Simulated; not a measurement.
**InPd (Pm-3m): coupling and resistivity against added charge**

Aim: follow the density of states, λ and the resistivity of InPd (Pm-3m) as electrons are added or removed on a uniform background.

Method: DFT PBE, scalar-relativistic, plane waves, PAW; PAW set soft_1.

### Step 1. Starting point

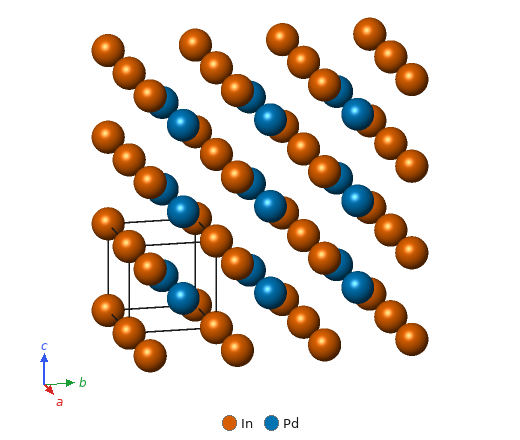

Start, viewed slightly off an axis; indium orange, palladium blue. 2×3×3 cells are drawn. Some periodic images of atoms are drawn too.

As a file:

```cif
data_structure
_symmetry_space_group_name_H-M 'P 1'
_symmetry_Int_Tables_number 1
_cell_length_a 3.2719
_cell_length_b 3.2719
_cell_length_c 3.2719
_cell_angle_alpha 90.000
_cell_angle_beta 90.000
_cell_angle_gamma 90.000
_cell_volume 35.03
loop_
_atom_site_label
_atom_site_type_symbol
_atom_site_fract_x
_atom_site_fract_y
_atom_site_fract_z
_atom_site_occupancy
In1 In 0.00000 0.00000 0.00000 1
Pd2 Pd 0.50000 0.50000 0.50000 1
```

### Step 2. Relaxing cell and atoms

Lattice constant and positions set the bands and the force constants, so the cell is relaxed first.

Input file input.yaml:

```yaml
crystal:
  lattice:
    - [3.27188478, 0.0, 0.0]
    - [0.0, 3.27188478, 0.0]
    - [0.0, 0.0, 3.27188478]
  atoms:
    - { symbol: In, position: [0.0, 0.0, 0.0] }
    - { symbol: Pd, position: [0.5, 0.5, 0.5] }
kpoints:
  mp_grid: { grid: [10, 10, 10] }
hamiltonian:
  xc: pbe
  pseudopotentials: { kind: paw, paw: { folder: soft_1 } }
scf:
  occupations: { method: gaussian, width: 0.1 }
output:
  forces: true
  stress: true
  eigenvalues: true
  write_density: true
  write_potential: true
  elf: true
  volumetric_format: npy
relax:
  adjacent_minimum: "off"
  f_tol: 0.005
  max_steps: 80
  cell: { stress_tol: 0.05 }
```

Run with:

```console
$ dft run input.yaml --threads 4 --pin off --max-ram 12288MiB --backend cpu --events-out ev --progress --plain --runs-dir out
```

Numbers of over 12 decimals in the logs are rounded to 6 here.

The log of the run:

```text
[the first part of the log is left out]
  E_hartree    = 1214.632649
  E_xc         = -281.713356
  E_vxc        = -265.059465  (∫ρ·V_xc dr)
  E_paw        = -8022.204751  (= ΣΔE_a)
  E_vpaw       = -706.957974  (= ΣTr[D̂ρ^β])
  E_aug_tail   = 0.000401  (compensation charges beyond the density's cutoff)
  E_ewald      = -3861.785681
  E_smearing   = -0.004853  (= −TS)
  E_closure    = 0.000000  (closes the sum)
  Σ components = -12571.798678   (vs F -12571.798678, Δ=0.00e0)
--- Forces (eV/Å), atoms counted from 1 ---
  atom   1  In    -0.00000000    -0.00000000     0.00000000
  atom   2  Pd     0.00000000     0.00000000     0.00000000
  max |Σ_I F_I| component: 3.73e-29 eV/Å
--- Stress (GPa, compression-positive) ---
       -0.020703       0.000000       0.000000
        0.000000      -0.020703      -0.000000
        0.000000      -0.000000      -0.020703
  P = ⅓ Tr σ = -0.0207 GPa (-0.207 kbar)
--- Band table (eV; the first three rows and the last of 56) ---
  k-point 0: bands = ["-68.4067", "-34.1485", "-34.1485", "-34.1485", "1.1734", "1.1734", "1.5458", "1.5458", "1.5458", "6.2494", "12.3669", "12.3669", "13.8288", "13.8288", "13.8288", "20.2118", "20.2118", "20.2118", "25.0604", "26.3922"]
  k-point 1: bands = ["-68.4066", "-34.1511", "-34.1483", "-34.1483", "1.1782", "1.2043", "1.5364", "1.5364", "1.5485", "6.4039", "12.3698", "12.3916", "13.7191", "13.7191", "13.8228", "19.1602", "20.5143", "20.5143", "25.4700", "26.3450"]
  k-point 2: bands = ["-68.4063", "-34.1581", "-34.1478", "-34.1478", "1.1908", "1.2849", "1.5120", "1.5120", "1.5557", "6.8653", "12.3776", "12.3959", "13.4592", "13.4592", "13.8072", "17.3301", "21.3508", "21.3508", "25.6646", "26.2129"]
  k-point 55: bands = ["-68.4030", "-34.1712", "-34.1712", "-34.1712", "1.2986", "1.2986", "1.2986", "1.7390", "1.7390", "11.3699", "11.3699", "11.3699", "14.4142", "14.4142", "15.8405", "19.7914", "19.7914", "19.7914", "20.3046", "20.3046"]
--- Relaxed structure (4 steps of the walk, 3 accepted, 1 SCFs on fresh bases) ---
  F+E_penalty+E_count = -12571.79867758 eV   max|allowed force component| = 1.920e-29 eV/Å   (the final SCF, on the basis selected at the relaxed cell)
  cell:  # Å, volume = 36.1852 Å³
    - [3.307579, 0, 0]
    - [0, 3.307579, 0]
    - [0, 0, 3.307579]
  atoms:
    - { symbol: In, position: [0, 0, 0] }
    - { symbol: Pd, position: [0.500000, 0.500000, 0.500000] }
```

Elapsed: 2.8 s, on 4 threads of Intel Xeon Platinum 8488C (Sapphire Rapids), shared host; peak memory 0.5 GiB; 9.2 s of CPU time.

Step by step:

```tsv
step	energy less that of the first step (eV)	largest force component (eV/Å)	pressure (GPa)	volume (Å³)
1	0.0000	0.0000	3.87	35.03
2	0.0067	0.0000	-3.93	37.69
3	-0.0129	0.0000	-0.34	36.30
4	-0.0131	0.0000	-0.01	36.19
5	-0.0134	0.0000	-0.02	36.19
```

The log counts 1 steps on a newly chosen plane-wave basis, not all of them marked here; energy and pressure can jump at such steps. Relaxation step 2 was tried and not accepted.

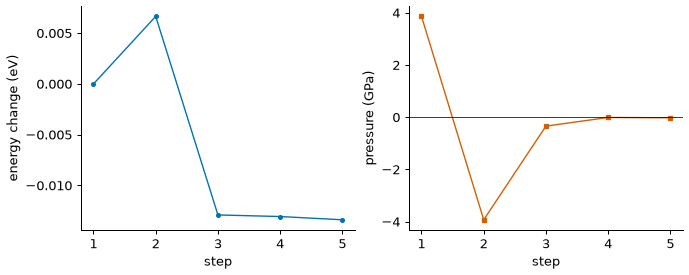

Energy and pressure along the relaxation.

```tsv
conventional cell, symmetrised	before	after	change
a (Å)	3.272	3.308	+1.1 %
b (Å)	3.272	3.308	+1.1 %
c (Å)	3.272	3.308	+1.1 %
volume (Å³/atom)	17.51	18.09	+3.3 %
```

Final coordinates:

```cif
data_structure
_symmetry_space_group_name_H-M 'P 1'
_symmetry_Int_Tables_number 1
_cell_length_a 3.3076
_cell_length_b 3.3076
_cell_length_c 3.3076
_cell_angle_alpha 90.000
_cell_angle_beta 90.000
_cell_angle_gamma 90.000
_cell_volume 36.19
loop_
_atom_site_label
_atom_site_type_symbol
_atom_site_fract_x
_atom_site_fract_y
_atom_site_fract_z
_atom_site_occupancy
In1 In 0.00000 0.00000 0.00000 1
Pd2 Pd 0.50000 0.50000 0.50000 1
```

This step gave:

| Item | Value |
| --- | --- |
| pressure | -0.02070 GPa |
| volume per atom | 18.09 Å³/atom |
| metallic on mesh | yes |
| gap on the k-mesh | 0 eV |

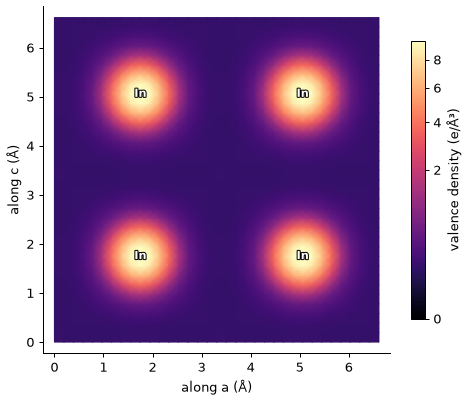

Valence density in the ac plane at fractional y = 0.000, with atoms of In within 0.2 Å of it. It is the smooth field of the valence electrons, not physical close to the nuclei. The map starts off the cell's origin, so that atoms lie inside it. The colour scale is stretched toward low values.

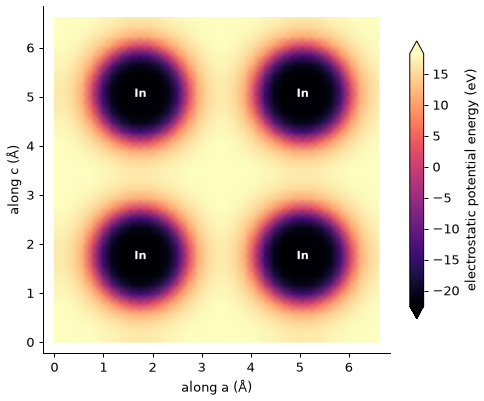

Electrostatic potential energy in the ac plane at fractional y = 0.000, with atoms of In within 0.2 Å of it. With pseudopotentials it is smooth inside the atoms' cores, unlike the true potential. The map starts off the cell's origin, so that atoms lie inside it.

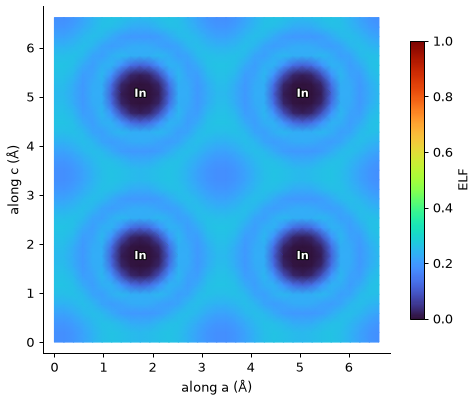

ELF in the ac plane at fractional y = 0.000, with atoms of In within 0.2 Å of it. It is the smooth field of the valence electrons, not physical close to the nuclei. The map starts off the cell's origin, so that atoms lie inside it.

The largest force is now zero by symmetry and the largest stress component 0.021 GPa, small enough for phonons.

[end of part 1 of 5]

[Logs are printed without paths, hosts, clocks, repeated set-up lines and the standing remarks that a program may print on its own settings, such as how far it seeks lower states.]

[Hosts, paths, dates, database ids (printed as entryN), source tags and the programs' standing remarks are cut or masked in the printed files.]
